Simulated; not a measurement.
**BGeH (singlet): one geometry, many settings at angle Ge1–B2–H3 = 120.4°**

Aim: run BGeH (singlet) at one geometry under a spread of methods and options, and see what each costs and gives.

Method: the settings change from run to run; program: unnamed code, Gaussian basis.

19 further runs of the same task are left out: 13 that didn't finish, 6 set aside as unsound or not needed.

## (1) The geometry

The geometry derives from a PBE0/def2-TZVP stationary point (not a proven minimum). One angle is set to the value named; bond lengths are kept. No spin-orbit coupling is included. The filled d shell of Ge may be among the frozen orbitals whatever the setting's name suggests; the logs give the count.

3 atoms, charge 0, spin multiplicity 1.

Atoms are counted from 1 here; the program's logs count them from 0.

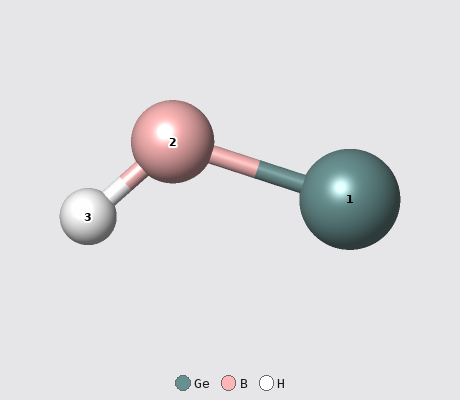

The structure; germanium teal, boron pink, hydrogen white; atoms are numbered from 1 in the order of the file.

## (2) MP2 on UHF/cc-pVDZ

in.yaml

```yaml
crystal:
  periodic: [false, false, false]
  atoms:
    - {symbol: Ge, position_ang: [0.129459, 0.000000, 0.250650]}
    - {symbol: B, position_ang: [-0.846007, 0.000000, -1.452608]}
    - {symbol: H, position_ang: [-0.255677, 0.000000, -2.483383]}
basis:
  gaussian: {orbitals: cc-pVDZ}
magnetization: {spin_polarized: true, initial_magnetization: 0}
correlation: {method: mp2, electrons: all}
```

On the command line:

```console
$ dft run in.yaml --threads 1 --pin off --events-out ev --progress --plain --max-ram 2393MiB
```

The program printed:

```text
Functional definition: HF
  name "HF"
  cite "Fock, Z. Phys. 61, 126 (1930) doi:10.1007/BF01340294"
  parent pbe
  exchange = exact_x
  correlation = 0
506 factors; integrals over basis functions are off by at most 6.4e-4 eV
mean field evaluation 1: about -57155.1632 eV, gradient 7.2e0 eV
mean field evaluation 2: about -57155.1820 eV, gradient 7.2e0 eV
mean field evaluation 4: about -57155.9623 eV, gradient 1.5e0 eV
mean field evaluation 8: about -57156.0417 eV, gradient 8.6e-2 eV
mean field evaluation 16: about -57156.1310 eV, gradient 6.4e-1 eV
mean field evaluation 32: about -57157.2795 eV, gradient 1.4e-1 eV
mean field evaluation 64: about -57156.0486 eV, gradient 1.9e0 eV
mean field evaluation 96: about -57156.3314 eV, gradient 2.9e-4 eV
mean field evaluation 128: about -57156.2786 eV, gradient 9.0e-1 eV
mean field evaluation 160: about -57156.4821 eV, gradient 1.5e-6 eV
mean field evaluation 192: about -57157.2788 eV, gradient 1.1e-1 eV
mean field evaluation 224: about -57157.2793 eV, gradient 1.8e-1 eV
mean field evaluation 256: about -57155.9831 eV, gradient 4.4e-3 eV
mean field evaluation 288: about -57156.0420 eV, gradient 3.3e-2 eV
mean field -57157.28127996 eV, -2100.4913444418 hartree, gradient 1.7e-6 eV, S^2 1.190402; 22 other end points of the search recorded, 0 dependent functions left out
reference -57157.28127996 eV, -2100.4913444418 hartree; 19, 19 occupied and 27, 27 virtual orbitals, 506 factors
second order -3.84399490 eV of doubles, -0.00000000 eV of singles
Total energy: -57161.12527486 eV, -2100.6326086487 hartree
```

Wall time 9 s (1 thread of Intel Xeon Platinum 8259CL at 2.50GHz, shared host).

From the report: ⟨S²⟩ of the determinant 1.190 (pure singlet: 0.00). The determinant is far from a pure spin state, so its energy mixes those of several spin states (harmless only where they are near-degenerate, as at dissociation).

## (3) CASSCF(2,3)/6-31G

in.yaml

```yaml
crystal:
  periodic: [false, false, false]
  atoms:
    - {symbol: Ge, position_ang: [0.129459, 0.000000, 0.250650]}
    - {symbol: B, position_ang: [-0.846007, 0.000000, -1.452608]}
    - {symbol: H, position_ang: [-0.255677, 0.000000, -2.483383]}
basis:
  gaussian: {orbitals: 6-31G}
correlation: {active_space: {window: {electrons: 2, orbitals: 3}, states: [{multiplicity: 1, weights: [0.5, 1, 0.5]}], root: 0}}
output: {forces: true}
```

Same command.

The program printed:

```text
Functional definition: HF
  name "HF"
  cite "Fock, Z. Phys. 61, 126 (1930) doi:10.1007/BF01340294"
  parent pbe
  exchange = exact_x
  correlation = 0
683 factors; integrals over basis functions are off by at most 1.1e-7 eV
mean field evaluation 1: about -57146.8072 eV, gradient 8.2e0 eV
mean field evaluation 2: about -57146.8243 eV, gradient 8.2e0 eV
mean field evaluation 4: about -57147.3782 eV, gradient 1.9e0 eV
mean field evaluation 8: about -57147.4215 eV, gradient 1.4e-1 eV
mean field evaluation 16: about -57147.2734 eV, gradient 3.2e-1 eV
mean field evaluation 32: about -57147.4181 eV, gradient 2.2e-1 eV
mean field evaluation 64: about -57147.2721 eV, gradient 1.6e-3 eV
mean field -57147.42197503 eV, -2100.1290216685 hartree, gradient 4.4e-6 eV, S^2 0.000000; 6 other end points of the search recorded, 0 dependent functions left out
reference -57147.42197503 eV, -2100.1290216685 hartree; 19, 19 occupied and 21, 21 virtual orbitals, 683 factors
state -57148.20255401 eV, -2100.1577074170 hartree
state -57147.82894006 eV, -2100.1439773575 hartree
state -57147.20767853 eV, -2100.1211464173 hartree
the calculation of the forces begins
Total energy: -57148.20255401 eV, -2100.1577074170 hartree
Atom 0 at     0.129459     0.000000     0.250650 Å, force     0.149576     0.000000     1.817211 eV/Å
Atom 1 at    -0.846007     0.000000    -1.452608 Å, force     0.945501    -0.000000    -1.158119 eV/Å
Atom 2 at    -0.255677     0.000000    -2.483383 Å, force    -1.095077     0.000000    -0.659092 eV/Å
Dipole moment:     0.073641    -0.000000    -0.200360 e Å
```

It took 4.2 s on 1 thread of Intel Xeon Platinum 8259CL at 2.50GHz, shared host.

From the report: 9 determinants; active occupations (of the averaged states) 1.00, 0.94, 0.06.

## (4) CCSDT on UHF/6-31G

in.yaml

```yaml
crystal:
  periodic: [false, false, false]
  atoms:
    - {symbol: Ge, position_ang: [0.129459, 0.000000, 0.250650]}
    - {symbol: B, position_ang: [-0.846007, 0.000000, -1.452608]}
    - {symbol: H, position_ang: [-0.255677, 0.000000, -2.483383]}
basis:
  gaussian: {orbitals: 6-31G, fitting: {mean_field: def2-universal-jkfit}}
magnetization: {spin_polarized: true, initial_magnetization: 0}
correlation: {method: ccsdt, electrons: outside_noble_gas, diis_vectors: 2}
scf: {lower_state_search: off}
```

Same command.

The program printed:

```text
Functional definition: HF
  name "HF"
  cite "Fock, Z. Phys. 61, 126 (1930) doi:10.1007/BF01340294"
  parent pbe
  exchange = exact_x
  correlation = 0
these checks for a lower state are left out or cut short: stability, starts, cluster_reference, orbital_swaps, neighbouring_geometries, increment
359 factors; integrals over basis functions are off by at most 4.9e-2 eV
mean field evaluation 1: about -57146.8243 eV, gradient 5.8e0 eV
mean field evaluation 2: about -57147.2857 eV, gradient 2.3e0 eV
mean field evaluation 4: about -57147.3982 eV, gradient 5.0e-1 eV
mean field evaluation 8: about -57147.4194 eV, gradient 7.2e-6 eV
mean field -57147.41942973 eV, -2100.1289281303 hartree, gradient 7.2e-6 eV, S^2 0.000000; 0 other end points of the search recorded, 0 dependent functions left out
15 core orbitals not correlated: weight in the atoms' cores, before any rotation towards them, 0.999 or more for the frozen orbitals, at most 0.000 for the correlated occupied ones
reference -57147.41942973 eV, -2100.1289281303 hartree; 4, 4 occupied and 21, 21 virtual orbitals, 359 factors
second order -2.69579567 eV of doubles, -0.00000000 eV of singles
cycle   1  -3.10131569 eV  change   -4.1e-1 eV  update   1.1e-1
cycle   2  -3.38473898 eV  change   -2.8e-1 eV  update   5.5e-2
cycle   3  -3.59806398 eV  change   -2.1e-1 eV  update   4.0e-2
cycle   4  -3.61959663 eV  change   -2.2e-2 eV  update   1.9e-2
cycle   5  -3.64310075 eV  change   -2.4e-2 eV  update   1.4e-2
cycle   6  -3.64965676 eV  change   -6.6e-3 eV  update   9.7e-3
cycle   7  -3.64825067 eV  change    1.4e-3 eV  update   7.1e-3
cycle   8  -3.64699643 eV  change    1.3e-3 eV  update   5.9e-3
cycle   9  -3.64503732 eV  change    2.0e-3 eV  update   5.2e-3
cycle  10  -3.64494873 eV  change    8.9e-5 eV  update   4.7e-3
cycle  11  -3.64410047 eV  change    8.5e-4 eV  update   4.4e-3
cycle  12  -3.64527090 eV  change   -1.2e-3 eV  update   4.0e-3
cycle  13  -3.64634224 eV  change   -1.1e-3 eV  update   3.4e-3
cycle  14  -3.64968907 eV  change   -3.3e-3 eV  update   2.8e-3
cycle  15  -3.65124290 eV  change   -1.6e-3 eV  update   1.9e-3
cycle  16  -3.65326261 eV  change   -2.0e-3 eV  update   1.5e-3
cycle  17  -3.65371272 eV  change   -4.5e-4 eV  update   1.1e-3
cycle  18  -3.65437410 eV  change   -6.6e-4 eV  update   9.2e-4
cycle  19  -3.65439898 eV  change   -2.5e-5 eV  update   7.9e-4
cycle  20  -3.65451661 eV  change   -1.2e-4 eV  update   7.3e-4
cycle  21  -3.65433780 eV  change    1.8e-4 eV  update   6.9e-4
cycle  22  -3.65428633 eV  change    5.1e-5 eV  update   6.6e-4
cycle  23  -3.65403499 eV  change    2.5e-4 eV  update   6.2e-4
cycle  24  -3.65381360 eV  change    2.2e-4 eV  update   5.9e-4
cycle  25  -3.65339136 eV  change    4.2e-4 eV  update   5.6e-4
cycle  26  -3.65303850 eV  change    3.5e-4 eV  update   5.0e-4
cycle  27  -3.65256160 eV  change    4.8e-4 eV  update   4.5e-4
cycle  28  -3.65227502 eV  change    2.9e-4 eV  update   3.7e-4
cycle  29  -3.65193615 eV  change    3.4e-4 eV  update   3.1e-4
cycle  30  -3.65192081 eV  change    1.5e-5 eV  update   2.3e-4
cycle  31  -3.65182234 eV  change    9.8e-5 eV  update   2.0e-4
cycle  32  -3.65186875 eV  change   -4.6e-5 eV  update   1.7e-4
cycle  33  -3.65187479 eV  change   -6.0e-6 eV  update   1.5e-4
cycle  34  -3.65194001 eV  change   -6.5e-5 eV  update   1.3e-4
cycle  35  -3.65196011 eV  change   -2.0e-5 eV  update   1.3e-4
cycle  36  -3.65200829 eV  change   -4.8e-5 eV  update   1.2e-4
cycle  37  -3.65204770 eV  change   -3.9e-5 eV  update   1.2e-4
cycle  38  -3.65210057 eV  change   -5.3e-5 eV  update   1.1e-4
cycle  39  -3.65215649 eV  change   -5.6e-5 eV  update   1.1e-4
cycle  40  -3.65224611 eV  change   -9.0e-5 eV  update   9.8e-5
cycle  41  -3.65230767 eV  change   -6.2e-5 eV  update   8.6e-5
cycle  42  -3.65239161 eV  change   -8.4e-5 eV  update   7.3e-5
cycle  43  -3.65242195 eV  change   -3.0e-5 eV  update   5.5e-5
cycle  44  -3.65244284 eV  change   -2.1e-5 eV  update   4.5e-5
cycle  45  -3.65243073 eV  change    1.2e-5 eV  update   3.6e-5
cycle  46  -3.65243571 eV  change   -5.0e-6 eV  update   3.0e-5
cycle  47  -3.65242164 eV  change    1.4e-5 eV  update   2.4e-5
cycle  48  -3.65241735 eV  change    4.3e-6 eV  update   2.2e-5
cycle  49  -3.65240483 eV  change    1.3e-5 eV  update   2.1e-5
cycle  50  -3.65240054 eV  change    4.3e-6 eV  update   2.0e-5
cycle  51  -3.65238956 eV  change    1.1e-5 eV  update   1.9e-5
cycle  52  -3.65236564 eV  change    2.4e-5 eV  update   1.8e-5
cycle  53  -3.65235482 eV  change    1.1e-5 eV  update   1.5e-5
cycle  54  -3.65234392 eV  change    1.1e-5 eV  update   1.2e-5
cycle  55  -3.65233761 eV  change    6.3e-6 eV  update   6.3e-6
cycle  56  -3.65233989 eV  change   -2.3e-6 eV  update   3.7e-6
cycle  57  -3.65234056 eV  change   -6.6e-7 eV  update   2.5e-6
cycle  58  -3.65234285 eV  change   -2.3e-6 eV  update   1.9e-6
cycle  59  -3.65234273 eV  change    1.1e-7 eV  update   1.5e-6
cycle  60  -3.65234246 eV  change    2.8e-7 eV  update   1.5e-6
cycle   1  -3.65234272 eV  update   1.3e-6
cycle   2  -3.65234370 eV  change   -9.8e-7 eV  update   1.2e-6
cycle   3  -3.65234525 eV  change   -1.5e-6 eV  update   1.1e-6
cycle   4  -3.65234570 eV  change   -4.6e-7 eV  update   8.3e-7
cycle   5  -3.65234650 eV  change   -8.0e-7 eV  update   7.6e-7
cycle   6  -3.65234740 eV  change   -9.0e-7 eV  update   6.1e-7
Total energy: -57151.07177712 eV, -2100.2631494215 hartree
Checks for a lower state left out: stability, starts, cluster_reference, orbital_swaps, neighbouring_geometries, increment
```

Wall time 5.5 s (1 thread of Intel Xeon Platinum 8259CL at 2.50GHz, shared host).

From the report: ⟨S²⟩ of the determinant 0.000 (pure singlet: 0.00); correlation -3.6523 eV; T1 0.045; largest double amplitude 0.27.

## (5) CCSD on UHF/cc-pVDZ

in.yaml

```yaml
crystal:
  periodic: [false, false, false]
  atoms:
    - {symbol: Ge, position_ang: [0.129459, 0.000000, 0.250650]}
    - {symbol: B, position_ang: [-0.846007, 0.000000, -1.452608]}
    - {symbol: H, position_ang: [-0.255677, 0.000000, -2.483383]}
basis:
  gaussian: {orbitals: cc-pVDZ}
magnetization: {spin_polarized: true, initial_magnetization: 0}
correlation: {method: ccsd, electrons: outside_noble_gas}
```

The command is unchanged.

The program printed:

```text
Functional definition: HF
  name "HF"
  cite "Fock, Z. Phys. 61, 126 (1930) doi:10.1007/BF01340294"
  parent pbe
  exchange = exact_x
  correlation = 0
506 factors; integrals over basis functions are off by at most 6.4e-4 eV
mean field evaluation 1: about -57155.1632 eV, gradient 7.2e0 eV
mean field evaluation 2: about -57155.1820 eV, gradient 7.2e0 eV
mean field evaluation 4: about -57155.9623 eV, gradient 1.5e0 eV
mean field evaluation 8: about -57156.0417 eV, gradient 8.6e-2 eV
mean field evaluation 16: about -57156.1310 eV, gradient 6.4e-1 eV
mean field evaluation 32: about -57157.2795 eV, gradient 1.4e-1 eV
mean field evaluation 64: about -57156.0486 eV, gradient 1.9e0 eV
mean field evaluation 96: about -57156.3314 eV, gradient 2.9e-4 eV
mean field evaluation 128: about -57156.0410 eV, gradient 1.2e-1 eV
mean field evaluation 160: about -57157.2254 eV, gradient 1.1e0 eV
mean field evaluation 192: about -57157.2813 eV, gradient 2.5e-6 eV
mean field evaluation 224: about -57157.2806 eV, gradient 5.1e-2 eV
mean field evaluation 256: about -57157.2624 eV, gradient 6.1e-1 eV
mean field evaluation 288: about -57156.4792 eV, gradient 1.2e-1 eV
mean field evaluation 320: about -57156.0141 eV, gradient 5.0e-1 eV
mean field evaluation 352: about -57156.0420 eV, gradient 5.3e-3 eV
mean field evaluation 384: about -57155.9795 eV, gradient 1.8e-1 eV
mean field evaluation 416: about -57156.6135 eV, gradient 4.5e-1 eV
mean field evaluation 448: about -57156.6101 eV, gradient 5.3e-1 eV
mean field evaluation 480: about -57156.3587 eV, gradient 2.5e0 eV
mean field evaluation 512: about -57156.3296 eV, gradient 1.1e-1 eV
mean field evaluation 544: about -57157.2053 eV, gradient 1.2e0 eV
mean field evaluation 576: about -57155.1843 eV, gradient 7.4e-1 eV
mean field evaluation 608: about -57154.6500 eV, gradient 1.1e-2 eV
mean field evaluation 640: about -57154.7664 eV, gradient 4.5e-2 eV
mean field evaluation 672: about -57157.2813 eV, gradient 4.2e-4 eV
mean field evaluation 704: about -57153.5438 eV, gradient 4.4e0 eV
mean field evaluation 736: about -57156.8017 eV, gradient 3.5e0 eV
mean field evaluation 768: about -57155.9831 eV, gradient 3.2e-4 eV
mean field evaluation 800: about -57154.8863 eV, gradient 2.7e0 eV
mean field evaluation 832: about -57153.6657 eV, gradient 1.5e0 eV
mean field evaluation 864: about -57153.0152 eV, gradient 2.2e-3 eV
mean field evaluation 896: about -57157.2813 eV, gradient 3.9e-3 eV
mean field evaluation 928: about -57154.6308 eV, gradient 5.8e-1 eV
mean field evaluation 960: about -57154.6510 eV, gradient 7.3e-1 eV
mean field evaluation 992: about -57156.2935 eV, gradient 3.0e0 eV
mean field evaluation 1024: about -57152.1061 eV, gradient 9.4e0 eV
mean field evaluation 1056: about -57156.5831 eV, gradient 7.5e-1 eV
mean field evaluation 1088: about -57156.7019 eV, gradient 1.2e0 eV
mean field evaluation 1120: about -57156.7095 eV, gradient 9.6e-1 eV
mean field evaluation 1152: about -57156.7091 eV, gradient 1.8e0 eV
mean field evaluation 1184: about -57154.1091 eV, gradient 1.0e1 eV
mean field evaluation 1216: about -57157.2677 eV, gradient 3.9e-1 eV
mean field evaluation 1248: about -57157.0008 eV, gradient 8.8e-2 eV
mean field evaluation 1280: about -57157.0000 eV, gradient 9.0e-2 eV
mean field evaluation 1312: about -57155.1818 eV, gradient 1.7e-2 eV
mean field evaluation 1344: about -57155.3291 eV, gradient 6.0e0 eV
mean field evaluation 1376: about -57157.2789 eV, gradient 5.8e-2 eV
mean field evaluation 1408: about -57157.2810 eV, gradient 3.3e-2 eV
mean field evaluation 1440: about -57154.7730 eV, gradient 3.8e-1 eV
mean field evaluation 1472: about -57156.9656 eV, gradient 1.5e0 eV
mean field evaluation 1504: about -57150.5500 eV, gradient 1.3e1 eV
mean field evaluation 1536: about -57155.1819 eV, gradient 7.3e-4 eV
mean field -57157.28127996 eV, -2100.4913444418 hartree, gradient 1.7e-6 eV, S^2 1.190402; 31 other end points of the search recorded, 0 dependent functions left out
determinant -57157.28127996 eV, -2100.4913444418 hartree, with singles and doubles -57161.40741335 eV, -2100.6429770471 hartree
determinant -57157.00303971 eV, -2100.4811193011 hartree, with singles and doubles -57161.39199894 eV, -2100.6424105778 hartree
determinant -57156.48209482 eV, -2100.4619749296 hartree, with singles and doubles -57160.76965325 eV, -2100.6195397958 hartree
determinant -57156.33139403 eV, -2100.4564367776 hartree, with singles and doubles -57160.83621164 eV, -2100.6219857713 hartree
determinant -57156.04199432 eV, -2100.4458015347 hartree, with singles and doubles -57160.96072094 eV, -2100.6265614038 hartree
determinant -57155.98310707 eV, -2100.4436374680 hartree, with singles and doubles -57160.84920254 eV, -2100.6224631781 hartree
determinant -57155.47858285 eV, -2100.4250965450 hartree, with singles and doubles -57159.33823756 eV, -2100.5669362393 hartree
determinant -57155.18187704 eV, -2100.4141928073 hartree, with singles and doubles -57159.11786056 eV, -2100.5588375341 hartree
determinant -57154.79160668 eV, -2100.3998506363 hartree, with singles and doubles -57159.16350162 eV, -2100.5605148120 hartree
determinant -57154.76653828 eV, -2100.3989293898 hartree, with singles and doubles -57159.29766360 eV, -2100.5654451739 hartree
determinant -57154.65005725 eV, -2100.3946487907 hartree, with singles and doubles -57159.25951528 eV, -2100.5640432488 hartree
determinant -57154.62450727 eV, -2100.3937098462 hartree, with singles and doubles -57159.40506773 eV, -2100.5693922026 hartree
determinant -57154.60654332 eV, -2100.3930496831 hartree, with singles and doubles -57159.40959687 eV, -2100.5695586455 hartree
determinant -57153.93828795 eV, -2100.3684917513 hartree, with singles and doubles -57158.77359304 eV, -2100.5461859361 hartree
determinant -57157.28127996 eV, -2100.4913444418 hartree, with singles and doubles -57161.41796870 eV, -2100.6433649489 hartree
determinant -57157.00303971 eV, -2100.4811193011 hartree, with singles and doubles -57161.39930186 eV, -2100.6426789555 hartree
determinant -57156.04199432 eV, -2100.4458015347 hartree, with singles and doubles -57160.96458758 eV, -2100.6267035001 hartree
15 core orbitals not correlated: weight in the atoms' cores, before any rotation towards them, 1.000 or more for the frozen orbitals, at most 0.000 for the correlated occupied ones
reference -57157.28127996 eV, -2100.4913444418 hartree; 4, 4 occupied and 27, 27 virtual orbitals, 506 factors
second order -3.07464953 eV of doubles, -0.00000000 eV of singles
cycle   1  -4.13669076 eV  change   -2.0e-6 eV  update   4.0e-6
WARN: the results are in doubt because among natural orbitals full CI differs from the method by +0.282 eV
Total energy: -57161.41797072 eV, -2100.6433650234 hartree
In doubt: among natural orbitals full CI differs from the method by +0.282 eV
```

It took 28 s on 1 thread of Intel Xeon Platinum 8259CL at 2.50GHz, shared host.

From the report: ⟨S²⟩ of the determinant 1.190 (pure singlet: 0.00); correlation -4.1367 eV; T1 0.064; largest double amplitude 0.11. The determinant is far from a pure spin state, so its energy mixes those of several spin states (harmless only where they are near-degenerate, as at dissociation). The program marks this result as in doubt; its last lines say why.

[end of part 1 of 2]
